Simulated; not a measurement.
# 1T-MgBr₂ monolayer: valence photoemission at five photon energies

1T-MgBr₂ monolayer, with a = 3.810 Å in the plane. Computed with PBEsol (a plane-wave cutoff of 420 eV and 12 × 12 × 1 k-points). Each shell's density of states is weighted with its atomic cross section and its angular factor (unpolarised light, analyser at 90°) and broadened (Gaussian of 0.35 eV, Lorentzian of 0.05 eV growing by 0.08 eV per eV of depth). Atoms further below the surface count less.

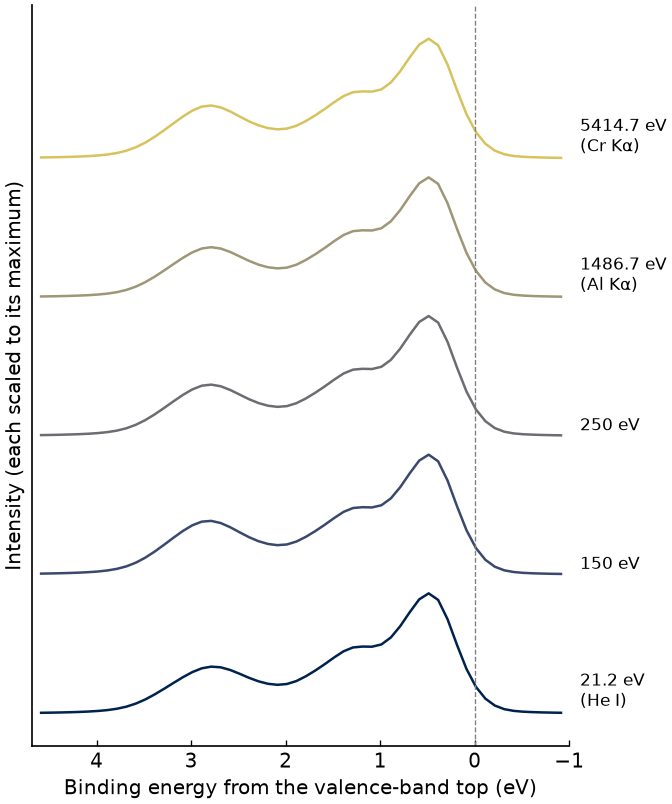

Shares of the plotted intensity:

| photon energy | Br 4p (%) |
| --- | --- |
| 21.2 eV (He I) | 100 |
| 150 eV | 95 |
| 250 eV | 97 |
| 1486.7 eV (Al Kα) | 98 |
| 5414.7 eV (Cr Kα) | 96 |

The strongest peak in the plot stays near 0.5 eV at every photon energy. Another strong line lies outside the plot: Br 4s at 13.1 eV (with 150 and 5414.7 eV photons).

The levels are Kohn–Sham ones, so measured peaks can lie elsewhere, and satellites and background are missing.

Cost of the run (SCF, states at listed k-points and DOS, PBEsol, MgBr2, 3 atoms, k-mesh 12×12×1, cutoff 420 eV): 9.2 s of wall time on 4 threads of Intel Xeon at 2.50GHz (Skylake/Cascade Lake), shared host.
